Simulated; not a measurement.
# Collinear magnetic orders of MnSe in F-43m, not its usual structure, part 2 of 2

A self-consistent run ends on one state, which hangs on the start. Several orders of MnSe in F-43m, not its usual structure are therefore started and their energies compared.

Plane-wave spin-polarised DFT; first run at PBEsol with U = 4 eV on Mn d; each input names its own settings.

So far, largest site moment (μB): step 2 (order 1, typed as ferro +) 4.41; step 3 (order 2, typed as antiferro q=(0,1/2,1/2) +−) 4.34.

The database entry behind the starting cell is an old determination (1938), so it need not match the best structure at ambient conditions.

## Step 4: Start 3: antiferro q=(0,0,1/2) +−

Level of this step: PBEsol with U = 4 eV on Mn d; plane-wave spin-polarised DFT, collinear, default PAW files, self-consistent single point.

A self-consistent run from these starting moments shows which magnetic state they lead to.

To compare like with like, the orbital state of the lowest run so far is carried over.

This order needs a doubled cell of 4 atoms.

This run holds the same structure in another cell (b 8.231 → 4.115 Å, c 7.128 → 8.231 Å, α 30.0 → 60.0°, β 54.7 → 60.0°).

The input, input.yaml:

```yaml
crystal:
  lattice:
    - [0.0, 2.91, 2.91]
    - [2.91, 0.0, 2.91]
    - [5.82, 5.82, 0.0]
  atoms:
    - { symbol: Mn, position: [0.0, 0.0, 0.0], spin: 4.5 }
    - { symbol: Mn, position: [0.0, 0.0, 0.5], spin: -4.5 }
    - { symbol: Se, position: [0.25, 0.25, 0.125] }
    - { symbol: Se, position: [0.25, 0.25, 0.625] }
magnetization:
  spin_polarized: true
kpoints:
  mp_grid: { grid: [8, 8, 4] }
hamiltonian:
  xc: pbesol
  hubbard:
    occupation_matrices:
      a0_more:
        matrix:
          - [0.9966, 0.0, 0.0, 0.0, 0.0]
          - [0.0, 0.9926, 0.0, 0.0, 0.0]
          - [0.0, 0.0, 0.9914, 0.0, 0.0]
          - [0.0, 0.0, 0.0, 0.9966, 0.0]
          - [0.0, 0.0, 0.0, 0.0, 0.9926]
      a0_less:
        matrix:
          - [0.0313, 0.0, 0.0, 0.0014, 0.0]
          - [0.0, 0.0878, 0.0, 0.0, 0.0]
          - [0.0, 0.0, 0.0948, 0.0, 0.0]
          - [0.0014, 0.0, 0.0, 0.0297, 0.0]
          - [0.0, 0.0, 0.0, 0.0, 0.0878]
    sites:
      - { site: 0, l: d, u_eff: 4.0, starting_ns: [{ spin: up, occupation_matrix: a0_more }, { spin: down, occupation_matrix: a0_less }] }
      - { site: 1, l: d, u_eff: 4.0, starting_ns: [{ spin: up, occupation_matrix: a0_less }, { spin: down, occupation_matrix: a0_more }] }
    projectors: ortho-atomic
scf:
  occupations: { method: fermi_dirac, width: 0.05 }
  lower_state_search: "off"
checkpoint:
  write: ground.run
  compress: false
  write_wavefunctions: false
  write_every: 100000
```

Command:

```bash
dft run input.yaml --threads 4 --pin off --max-ram 8192MiB --backend cpu --events-out ev --progress --plain --runs-dir out
```

Numbers of over 12 decimals in the logs are rounded to 6 here.

What it wrote:

```text
[...]
Free energy (F): -18585.201842 eV
[...]
Internal energy: -18585.201842 eV  (E = F + TS)
E sigma→0 (E₀):  -18585.201842 eV
Fermi energy:    8.315749 eV
[...]
--- Specified on-site occupations, and those of the state reported ---
  electrons in the specified blocks: 10.6024 specified, 10.5828 found
[...]
Occupation matrices written to <dir>
[key lines of the parts left out:]
SCF converged after 11 iterations
Magnetization: 0.0000 μB (31.0000 up, 31.0000 down)
```

Run time: 17 s. Hardware: 4 threads of Intel Xeon at 2.70GHz, shared host; peak memory 1 GiB; 62 s of CPU time.

Site moment by atom:

```csv
atom,site moment (μB)
Mn1,4.36
Mn2,-4.36
Se3,0.01
Se4,-0.01
```

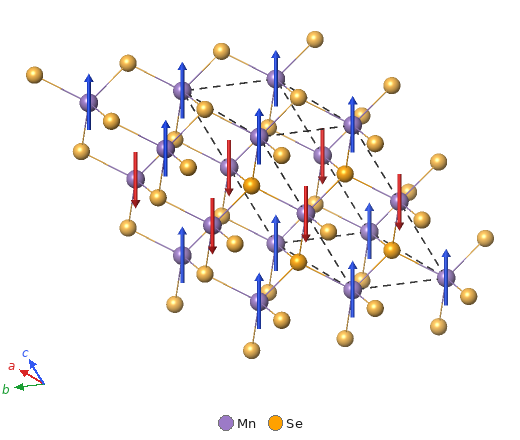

Site moment as arrows, the longest 4.36 μB. Up and down stand for the sign. Arrows give size and sign along the axis of quantisation, drawn up and down the page. The two directions have two colours. 1×2×1 cells are drawn. Some periodic images of atoms are drawn too.

The run ends antiferromagnetic, with moments up to 4.36 μB, 29.4 meV an atom below the first run in free energy.

## Step 5: Start 4: ferro +

An open shell under U can end in several orbital states, so this order is run again from the occupation matrices of the lowest run so far.

input.yaml, as its differences from that of step 4:

```diff
@@ -4,8 +4,6 @@
     - [2.91, 0.0, 2.91]
-    - [5.82, 5.82, 0.0]
+    - [2.91, 2.91, 0.0]
   atoms:
     - { symbol: Mn, position: [0.0, 0.0, 0.0], spin: 4.5 }
-    - { symbol: Mn, position: [0.0, 0.0, 0.5], spin: -4.5 }
-    - { symbol: Se, position: [0.25, 0.25, 0.125] }
-    - { symbol: Se, position: [0.25, 0.25, 0.625] }
+    - { symbol: Se, position: [0.25, 0.25, 0.25] }
 magnetization:
@@ -13,3 +11,3 @@
 kpoints:
-  mp_grid: { grid: [8, 8, 4] }
+  mp_grid: { grid: [8, 8, 8] }
 hamiltonian:
@@ -34,3 +32,2 @@
       - { site: 0, l: d, u_eff: 4.0, starting_ns: [{ spin: up, occupation_matrix: a0_more }, { spin: down, occupation_matrix: a0_less }] }
-      - { site: 1, l: d, u_eff: 4.0, starting_ns: [{ spin: up, occupation_matrix: a0_less }, { spin: down, occupation_matrix: a0_more }] }
     projectors: ortho-atomic
```

What it wrote:

```text
[...]
Crystal: 2 atoms, lattice volume = 49.284 Å³
Basis set: ecut = 420 eV, 941 PW (Γ)
Bands: 22, of which v1, the nominal top of the filled ones, is band 16 counted from 1 (15 counted from 0)
Symmetry: 4 space group operations
k-points: 95 of 512 (time reversal used)
[...]
Starting moments: Σ|m| = 4.5 μB on 1 of 2 sites
[...]
Free energy (F): -9292.542057 eV
[...]
Internal energy: -9292.542054 eV  (E = F + TS)
E sigma→0 (E₀):  -9292.542056 eV
Entropy (-TS):   -0.000003 eV (-0.002 meV/atom)
Fermi energy:    8.408310 eV
[...]
--- Specified on-site occupations, and those of the state reported ---
  electrons in the specified blocks: 5.3012 specified, 5.2588 found
[...]
Occupation matrices written to <dir>
[key lines of the parts left out:]
SCF converged after 10 iterations
Magnetization: 5.0000 μB (18.0000 up, 13.0000 down)
```

Elapsed: 6.6 s, on 4 threads; peak memory 0.55 GiB; 23 s of CPU time.

The run ends ferromagnetic, with moments up to 4.41 μB.

It ends on the same state as the earlier run of this order.

## Step 6: Energies of the orders

Lowest of the starts tried; no proof of the ground state. Ranking, by row:

```csv
typed order,final state,order kept,energy over the lowest (meV an atom),energy (meV a magnetic atom),largest moment (μB),net moment (μB a cell),atoms
"antiferro q=(0,1/2,1/2) +-",antiferromagnetic,yes,0,0,4.339,0,4
"antiferro q=(0,0,1/2) +-",antiferromagnetic,yes,8.828,17.66,4.356,0,4
ferro +,ferromagnetic,yes,38.26,76.52,4.413,5,2
```

## Step 7: Against a Heisenberg model

Couplings from a run on the lowest state (constrained moments), the nearest shells, then any above a tenth of the largest J:

```csv
pair,distance (Å),mean J (meV),range within the shell (meV)
Mn–Mn,4.12,-4.32,0.19
Mn–Mn,5.82,-0.0530,0.049
Mn–Mn,7.13,0.0348,0
Mn–Mn,8.23,0.00114,0.010
Mn–Mn,9.20,-0.00251,0
Mn–Mn,10.08,0.00102,0
```

With E = −Σ J e·e over ordered pairs, summed pair by pair out to 10.89 Å, the orders cost (meV a magnetic atom):

```csv
typed order,self-consistent,from the couplings
"antiferro q=(0,1/2,1/2) +-",0.0,0.0
"antiferro q=(0,0,1/2) +-",17.7,15.4
ferro +,76.5,67.1
```

## Step 8: Results

| Item | Value |
| --- | --- |
| lowest state found | antiferromagnetic (typed antiferro q=(0,1/2,1/2) +−) |
| largest site moment in that state | 4.34 μB |
| net moment a cell in that state | 0 μB |
| next state | antiferromagnetic, 17.7 meV a magnetic atom higher |

What this shows: Of the runs that finished, the antiferromagnetic state from the start «antiferro q=(0,1/2,1/2) +−» lies lowest, with moments up to 4.34 μB, 18 meV a magnetic atom below the next, another antiferromagnetic state. The moments on Mn change by no more than 2 % between the orders, so they keep their size. A coupling run on the lowest state with moments reads a negative rotation (-4.4 meV a cell at q = (-0.50, -0.50, 0.00) of its cell, a point of a coarse mesh), so another order, collinear or not, may lie lower; for orders in the ranking the self-consistent energies outweigh this reading. The couplings rank the orders as the self-consistent runs do; the largest miss is 9.38 meV, on an order at 76.5 meV.

**Limits.** Only 3 distinct end states were reached, which is no proof of the ground state: further patterns and wavevectors are not in the ranking. The cell is a database entry; whether it is the phase that this substance takes at low temperature was not checked, so the results belong to this structure alone. The program's own search for lower states was off in the run that this rests on.

[Logs and program files are shortened in this print: banners, set-up blocks, solver, clock and traceback lines can be left out without a mark of their own.]

[Logs are printed without paths, hosts, clocks, repeated set-up lines and the standing remarks that a program may print on its own settings, such as how far it seeks lower states.]

[Hosts, paths, dates, database ids (printed as entryN), source tags and the programs' standing remarks are cut or masked in the printed files.]

[Where a cell is said to come from a database of computed structures, the database is the Materials Project.]
